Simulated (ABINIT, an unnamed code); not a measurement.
# MoSe2 (P6_3/mmc): Bethe-Salpeter spectra with ABINIT, part 3 of 3

How far does the k mesh set the exciton binding of MoSe2 (P6_3/mmc)?

ABINIT 10.8.3 and the unnamed code; PBE and many-body steps on it, plane waves. Known limits of the many-body steps: not at the basis limit; exchange with frozen shells missing; no spin-orbit coupling; coarse k mesh; bindings not settled in the k mesh.

So far. Step 12 (Empty states on the mesh, 6×6×2 mesh, 66 bands): On this mesh the gap is 0.965 eV.

The database entry behind the starting cell has ideal inner coordinates that were not refined, so it need not match the best structure at ambient conditions.

### 13. Denser, shifted k mesh (6×6×2)

This step: Bethe-Salpeter equation on PBE with a scissors shift, plane waves, norm-conserving pseudopotentials.

run.abi

```
acell 3*1.0 Angstrom
rprim 
  3.287999999975 0.000000000006 0.000000000000
  -1.643999999993 2.847491527619 0.000000000000
  0.000000000000 0.000000000000 12.900000000000
ntypat 2
znucl 42 34
natom 6
typat 1 1 2 2 2 2
xred 
  0.333333333333 0.666666666667 0.250000000000
  0.666666666667 0.333333333333 0.750000000000
  0.333333333333 0.666666666667 0.625000000000
  0.666666666667 0.333333333333 0.125000000000
  0.333333333333 0.666666666667 0.875000000000
  0.666666666667 0.333333333333 0.375000000000
pp_dirpath "pseudos"
pseudos "Mo.upf, Se.upf"
ecut 39
ngkpt 6 6 2
nshiftk 1
shiftk 0.11 0.21 0.31
kptopt 3
chksymbreak 0
istwfk *1
occopt 1
irdwfk 1
optdriver 99
bs_calctype 1
mbpt_sciss 0.763 eV
bs_loband 38
nband 56
bs_exchange_term 1
bs_coulomb_term 21
bs_coupling 0
bs_algorithm 2
bs_freq_mesh 0 8 0.05 eV
zcut 0.15 eV
ecuteps 3
ecutwfn 19.5
inclvkb 2
mdf_epsinf 11.55
irdden 1
bs_haydock_niter 300
bs_haydock_tol -0.02 0
indata_prefix "in"
outdata_prefix "out"
tmpdata_prefix "tmp"
```

Launch:

```
OMP_NUM_THREADS=1 mpirun -n 8 abinit run.abi > log
```

Numbers of over 12 decimals in the logs are rounded to 6 here.

Log:

```text
.Version 10.8.3 of ABINIT. v10.8.2 released Aug 2026.

 Symmetries : space group P6_3/m m c (#194); Bravais hP (primitive hexag.)
[... echo of the input left out ...]
== DATASET  1 ==================================================================
-   mpi_nproc: 8, omp_nthreads: 1 (-1 if OMP is not activated)

--- !DatasetInfo
iteration_state: {dtset: 1, }
dimensions: {natom: 6, nkpt: 72, mband: 56, nsppol: 1, nspinor: 1, nspden: 1, mpw: 3372, }
cutoff_energies: {ecut:  19.5, pawecutdg:  -1.0, }
[...]
0.0500  13.2770   0.0223  10.9168   0.0100  11.7430   0.0147
   0.1000  13.2880   0.0448  10.9218   0.0200  11.7502   0.0294
[...]
0.4000  13.5146   0.1907  11.0224   0.0824  11.8982   0.1222
   0.4500  13.5813   0.2185  11.0514   0.0935  11.9412   0.1390

== END DATASET(S) ==============================================================
================================================================================

 -outvars: echo values of variables after computation  --------
           etotal      0.0000000000E+00
            nband          56
             nkpt          72
          spgroup         194
 [... the other variables as echoed above ...]

 Calculation completed.
```

Numbers from this step:

```yaml
direct_gap_of_the_transition_levels: 2.279 eV
transitions_in_the_window: 6480
coulomb_term_of_one_mesh_cell: 0.1722 eV
```

### 14. Negative scissors

run.abi: that of step 13 with these lines changed.

```diff
@@ -19,6 +19,6 @@
 ecut 39
-ngkpt 6 6 2
+ngkpt 3 3 1
 nshiftk 1
-shiftk 0.11 0.21 0.31
-kptopt 3
+shiftk 0 0 0
+kptopt 1
 chksymbreak 0
@@ -29,18 +29,15 @@
 bs_calctype 1
-mbpt_sciss 0.763 eV
-bs_loband 38
-nband 56
+mbpt_sciss -3.0 eV
+bs_loband 40
+nband 54
 bs_exchange_term 1
-bs_coulomb_term 21
+bs_coulomb_term 11
 bs_coupling 0
-bs_algorithm 2
-bs_freq_mesh 0 8 0.05 eV
+bs_algorithm 1
+bs_freq_mesh 0 1 0.05 eV
 zcut 0.15 eV
-ecuteps 3
+ecuteps 4
 ecutwfn 19.5
 inclvkb 2
-mdf_epsinf 11.55
-irdden 1
-bs_haydock_niter 300
-bs_haydock_tol -0.02 0
+irdscr 1
 indata_prefix "in"
```

Log:

```text
.Version 10.8.3 of ABINIT. v10.8.2 released Aug 2026.

 Symmetries : space group P6_3/m m c (#194); Bravais hP (primitive hexag.)
[... echo of the input left out ...]
== DATASET  1 ==================================================================
-   mpi_nproc: 8, omp_nthreads: 1 (-1 if OMP is not activated)

--- !DatasetInfo
iteration_state: {dtset: 1, }
dimensions: {natom: 6, nkpt: 3, mband: 54, nsppol: 1, nspinor: 1, nspden: 1, mpw: 3384, }
cutoff_energies: {ecut:  19.5, pawecutdg:  -1.0, }
electrons: {nelect:   9.20000000E+01, charge:   0.00000000E+00, occopt:   1.00000000E+00, tsmear:   1.00000000E-02, }

 Exciton: Calculation of dielectric properties by solving the Bethe-Salpeter equation
 in frequency domain and reciprocal space on a transitions basis set.
 Based on a program developed by L. Reining, V. Olevano, F. Sottile,
 S. Albrecht, and G. Onida. Incorporated in ABINIT by M. Giantomassi.

.Using double precision arithmetic ; gwpc =  8

[... cell and pseudopotentials left out ...]
--------------------------------------------------------------------------------

 ==== K-mesh for the wavefunctions ====
 Number of points in the irreducible wedge :     3
[... list of points left out ...]
 Together with 24 symmetry operations and time-reversal symmetry
 yields     9 points in the full Brillouin Zone.

 ==== Q-mesh for the screening function ====
 Number of points in the irreducible wedge :     3
[... list of points left out ...]
 Together with 24 symmetry operations and time-reversal symmetry
 yields     9 points in the full Brillouin Zone.

 vcoul_init : cutoff-mode = AUXILIARY_FUNCTION
 q-points for optical limit:   1
     1)      0.000010    0.000020    0.000030
 setmesh: FFT mesh size selected  =    15x   15x   72
[...]
q = (  0.000000  0.856409  0.000000) [r.l.u.]
 q = (  0.000000  0.000000  3.879794) [r.l.u.]
 Number of electrons calculated from density =   91.3925; Expected =   92.0000
 average of density, n =  0.112132
 r_s =    1.2865
 omega_plasma =   32.3013 [eV]

. Writing resonant excitonic Hamiltonian on file out_BSR; file size=   0.00 [Gb].
 Direct diagonalization of the resonant excitonic Hamiltonian, Matrix size= 504
. Using LAPACK sequential version.
 Excitonic eigenvalues in eV up to n=   32
********************-996.39429-927.15104-818.72303-791.16781-739.80105-643.41720
-604.01605-565.30320-515.05344-489.10060-452.59060-411.54226-368.33273-354.33932
-330.57386-312.78719-303.99463-285.63480-282.02300-263.33445-249.56813-226.75439
-211.53796-194.61190-178.92195-166.62714-159.87151-146.40669-141.44286-132.39342

 First excitonic eigenvalue= ******* [eV]
 Last  excitonic eigenvalue= 1388.89 [eV]

 GW  direct gap       0.00  0.00 [eV]
 EXC direct gap       0.00  0.00 [eV]
 EXC binding energy  -0.00  0.00 [eV]

 Excitonic eigenvalues up to the GW energy gap [eV]

 Macroscopic dielectric function:
 omega [eV] <KS_RPA_nlf>  <GW_RPA_nlf>  <BSE>
   0.0000  14.8549   0.0000  27.1270   0.0000   3.1928   0.0000
   0.0500  14.8642   0.0576  24.7865   8.7539   3.9176  -3.2648
   0.1000  14.8919   0.1159  18.9104  14.7025   5.9594  -5.9499
[...]
0.4000  15.4832   0.5281  -2.3805   7.7326  18.2393   0.6987
   0.4500  15.6643   0.6177  -2.6080   6.0444  17.8337   2.3640

 Writing KS-RPA macroscopic dielectric function without local fields to file: out_RPA_NLF_MDF
 Writing GW-RPA macroscopic dielectric function without local fields to file: out_GW_NLF_MDF
 Writing EXC Macroscopic dielectric function to file: out_EXC_MDF

== END DATASET(S) ==============================================================
================================================================================

 -outvars: echo values of variables after computation  --------
           etotal      0.0000000000E+00
            nband          54
             nkpt           3
          spgroup         194
 [... the other variables as echoed above ...]

 Calculation completed.
```

The run ended normally, though the input holds a fault or crude settings.

The fault put into this input: negative scissors.

### 15. The runs together

| run | mesh | transitions | broadening (eV) | direct gap (eV) | lowest state (eV) | binding (eV) | mesh cell's term (eV) | tallest peak (eV) | height |
| --- | --- | --- | --- | --- | --- | --- | --- | --- | --- |
| excitons | 3×3×1 | 1080 | 0.15 | 2.139 | 1.798 | 0.341 | 0.213 | 3.55 | 34.9 |
| triplet (no exchange term) | 3×3×1 | 792 | 0.15 | 2.139 | 1.678 | 0.460 | 0.213 | - | - |
| beyond Tamm-Dancoff | 3×3×1 | 792 | 0.15 | 2.139 | 1.790 | 0.349 | 0.213 | 3.55 | 32.7 |
| model screening | 3×3×1 | 1080 | 0.15 | 2.139 | - | - | 0.344 | 1.75 | 33.0 |
| denser, shifted k mesh (6×6×1) | 6×6×1 | 4320 | 0.15 | 2.316 | - | - | 0.217 | 2.95 | 24.2 |
| denser, shifted k mesh (6×6×2) | 6×6×2 | 6480 | 0.15 | 2.279 | - | - | 0.172 | 2.95 | 23.5 |

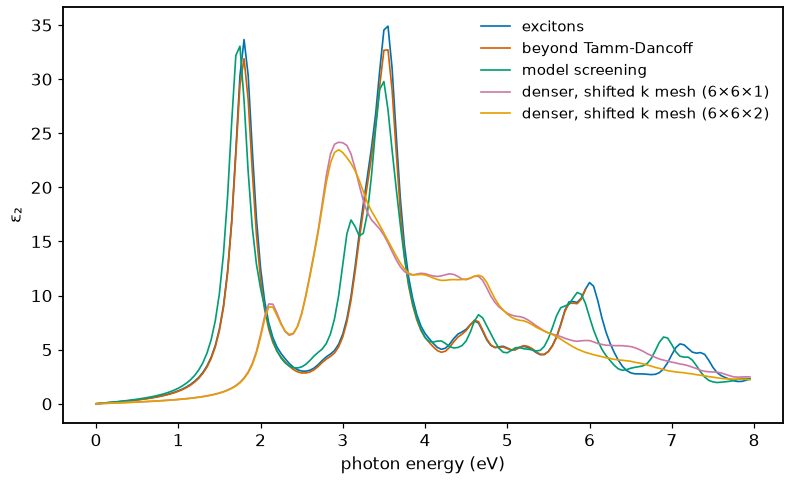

The spectra of the runs.

### 16. What came out

| Property | Result |
| --- | --- |
| excitons | lowest state 1.798 eV (not settled in the k mesh) |
| triplet (no exchange term) | lowest state 1.678 eV |
| beyond Tamm-Dancoff | lowest state 1.790 eV (not settled in the k mesh) |
| model screening | tallest peak 1.8 eV |
| denser, shifted k mesh (6×6×1) | tallest peak 3.0 eV |
| denser, shifted k mesh (6×6×2) | tallest peak 3.0 eV |

On the 3×3×1 mesh the lowest exciton lies at 1.798 eV, 0.341 eV below the direct gap; one cell of the mesh carries a screened Coulomb term of 0.21 eV by a cubic estimate, rough for this lattice, so this binding is not shown settled. Triplet (no exchange term), against «excitons (3×3×1)»: the lowest state moves by −0.120 eV (keys changed: bs_loband, nband, bs_exchange_term and bs_freq_mesh). Triplets are dark. Beyond Tamm-Dancoff, against «excitons (3×3×1)»: the lowest state moves by −0.008 eV (keys changed: bs_loband, nband, bs_coupling and bs_freq_mesh). Model screening, against «excitons (3×3×1)»: the tallest peak goes from 3.55 eV to 1.75 eV (keys changed: bs_coulomb_term, bs_algorithm, irdscr, mdf_epsinf, irdden, bs_haydock_niter and bs_haydock_tol). Denser, shifted k mesh (6×6×1), against «model screening (3×3×1)»: the tallest peak goes from 1.75 eV to 2.95 eV (keys changed: ngkpt, shiftk, kptopt and ecuteps). Denser, shifted k mesh (6×6×2), against «denser, shifted k mesh (6×6×1)»: the tallest peak stays (keys changed: ngkpt, bs_loband and the band window). For «beyond Tamm-Dancoff» the program prints the energy to 0.01 eV alone, so further digits and smaller shifts mean nothing. A rigid shift treats all transitions alike. In the G0W0 table the openings from the upper filled bands to the empty bands at the same k run from +0.11 to +1.10 eV (median +0.69), where the shift is +0.76 eV, so peaks stand off by such differences. Lines within a few meV of each other can be one level split by numerical noise, or distinct levels. Screening is static and electronic alone, and only transitions inside the band window count. The 3×3×1 mesh is coarse for this cell, which bears on the long-range parts of exchange and screening. The norm-conserving file of at least one element keeps a d shell over frozen s and p shells of the same row. Exchange with those shells is missing from the self-energy, an error of 0.3 to 0.9 eV in cases checked, whose sign depends on which edge lies on those atoms. The many-body steps are scalar-relativistic: spin-orbit coupling is not in them.

[Paths, hosts, dates, memory and timing lines, banners, echoed tables and standing remarks are left out of the program output.]

[Logs are printed without paths, hosts, clocks, repeated set-up lines and the standing remarks that a program may print on its own settings, such as how far it seeks lower states.]

[Runs of the session that timed out or met a known fault of the program may be left out.]

[Hosts, paths, dates, database ids (printed as entryN), source tags and the programs' standing remarks are cut or masked in the printed files.]

[G0W0 gaps are taken among the corrected bands and points alone; a level outside them can change the order at an edge.]

[Where the unnamed code stands beside ABINIT at settings called matched, ABINIT's density can come from a denser mesh and the files from another edition; pairs whose starting gaps differed by over 0.03 eV were left out, so agreement reads better than it is.]
